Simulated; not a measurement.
# Band structure of LaB₆

LaB₆ in the cubic space group Pm3̄m; a = 4.157 Å. The plot shows bands calculated with the PBEsol functional and spin–orbit coupling (a plane-wave cutoff of 420 eV and 8 × 8 × 8 k-points). Zero is the Fermi level.

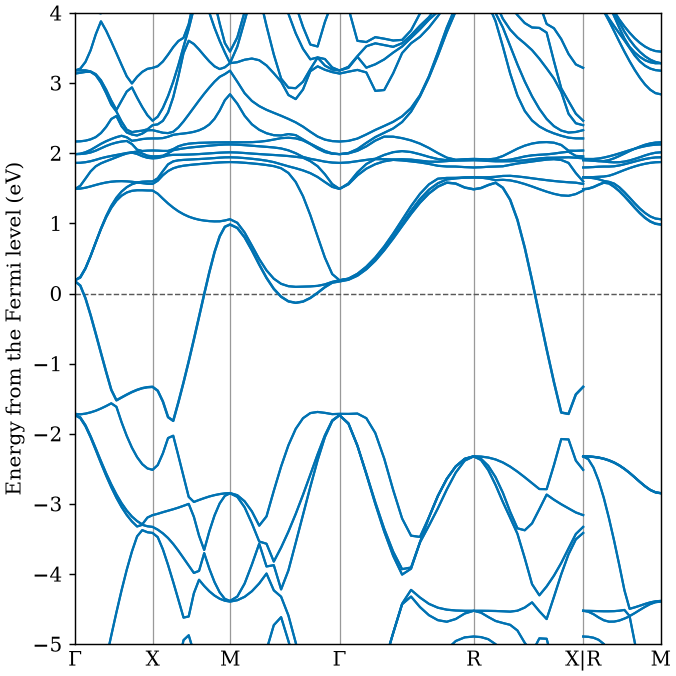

There is no gap: one band passes through the Fermi level on the path, each holding both spins. It runs from −1.82 eV between X and M (about 27 % of the way from X) to 1.58 eV between R and Γ (about 20 % of the way from R).

Measured cost: 2.3 min on 2 threads of Arm Neoverse V2, shared host (SCF, bands and DOS, PBEsol, spin-orbit, LaB6, 7 atoms, k-mesh 8×8×8, cutoff 420 eV, dense mesh 14×14×14).
